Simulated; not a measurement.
# V_F(1) in YF₃: formation energy and charge states

An F vacancy (V_F(1)) in YF₃ (Pnma), in a supercell of 64 atoms, by LDA. The number in brackets tells inequivalent sites apart, in the order of the run's input. Zero on the horizontal axis is the valence edge.

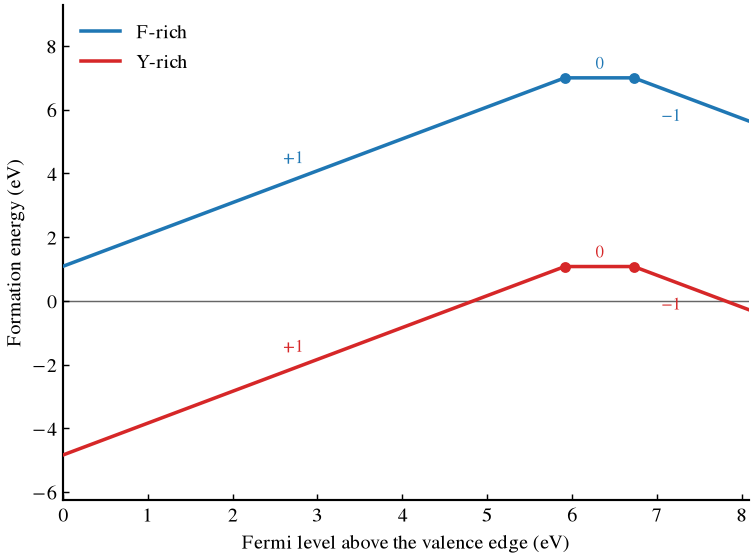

As the Fermi level rises through the gap, the lowest state goes +1 → 0 → −1. The transition levels are ε(+1/0) = 5.92 eV and ε(0/−1) = 6.73 eV, counted from the valence edge. Going from F-rich to Y-rich conditions lowers all formation energies by 5.92 eV and leaves the transition levels where they are. Under Y-rich conditions the energy falls below zero for some positions of the Fermi level, where the crystal would take up the defect by itself. Compounds other than the host aren't considered in these limits. Charge states from +1 to −1 were run. Charged states carry corrections for the periodic images and the potential's zero, of up to 0.29 eV. The gap of 8.08 eV is that of LDA, which is as a rule too small; with a hybrid functional levels can move by an eV or more too.

Unless a measurement is named, the values are calculated.

Measured cost of this study's runs, whether or not they are used above, all on 4 threads of Arm Neoverse V2, shared host:

| run | level | formula | atoms | charge | k-mesh | cutoff | wall time |
| --- | --- | --- | --- | --- | --- | --- | --- |
| cell relaxation | LDA | YF3 | 16 | 0 | 5×4×7 | 420 eV | 48 s |
| DFPT phonons | LDA | YF3 | 16 | 0 | 4×4×6 | 420 eV | 6.9 min |
| relaxation of atoms | LDA | Y16F47 | 63 | -1 | 1×1×1 | 420 eV | 60 s |
| relaxation of atoms | LDA, spin-polarised | Y16F47 | 63 | 0 | 1×1×1 | 420 eV | 99 s |
| relaxation of atoms | LDA | Y16F47 | 63 | +1 | 1×1×1 | 420 eV | 41 s |
| relaxation of atoms | LDA | YF3 | 32 | 0 | 1×1×2 | 420 eV | 5.2 s |
| SCF | LDA | Y16F47 | 63 | -1 | 1×1×1 | 420 eV | 21 s |
| SCF and fields at the nuclei | LDA, spin-polarised | Y16F47 | 63 | 0 | 1×1×1 | 420 eV | 49 s |
| SCF | LDA | Y16F47 | 63 | +1 | 1×1×1 | 420 eV | 19 s |
| SCF and bands | LDA | YF3 | 32 | 0 | 1×1×2 | 420 eV | 7.9 min |
| place-levels (post-processing) | LDA | Y16F47 | 63 | 0 | – | – | 0.17 s |

Each time is that of one step. Some steps read the files of earlier runs, which need not all be listed here.
